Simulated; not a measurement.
# Phonons of SrCd under compression and expansion

SrCd, cubic, space group Pm3̄m (No. 221), a = 3.976 Å. Phonons computed with PBEsol in the unnamed code at this volume V and at 0.97 and 1.03 V.

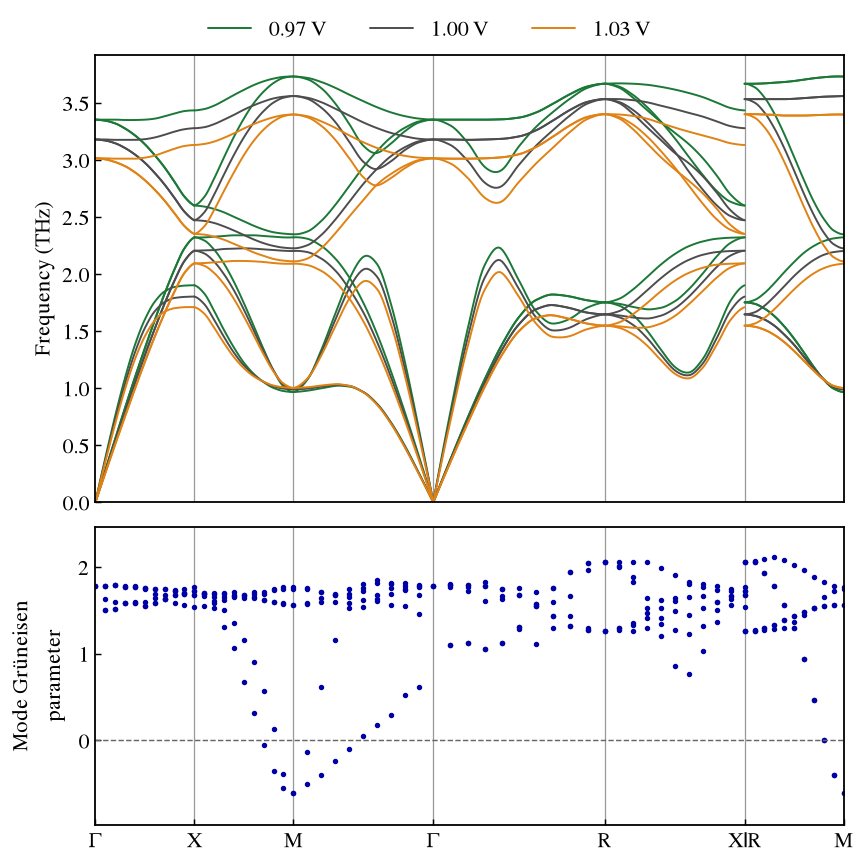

From 97 to 103 % of the volume the highest frequency goes from 3.73 THz to 3.40 THz. Not every branch softens on expansion: branch 1 between M and Γ, about 20 % of the way from M hardens. The lower panel gives the mode Grüneisen parameters, −d ln ω / d ln V, one dot for each branch and wavevector. Their median on this path is 1.63. The lowest, −0.6, is negative: that mode hardens when the crystal expands.

Measured cost of this study's runs, whether or not they are used above (unnamed code, PBEsol, SrCd, 2 atoms, cutoff 420 eV), all on 4 threads of Arm Neoverse V2, shared host:

| run | k-mesh | q-mesh | runs | wall time |
| --- | --- | --- | --- | --- |
| SCF | 4×4×4 | – | 1 | 0.45 s |
| cell relaxation | 10×10×10 | – | 1 | 4.6 s |
| cell relaxation | 12×12×12 | – | 1 | 6.4 s |
| DFPT phonons | 12×12×12 | – | 1 | 18 s |
| DFPT phonons | 12×12×12 | 4×4×4 | 3 | 8.6 to 8.7 min each |
| SCF | 12×12×12 | – | 2 | 1.7 s each |
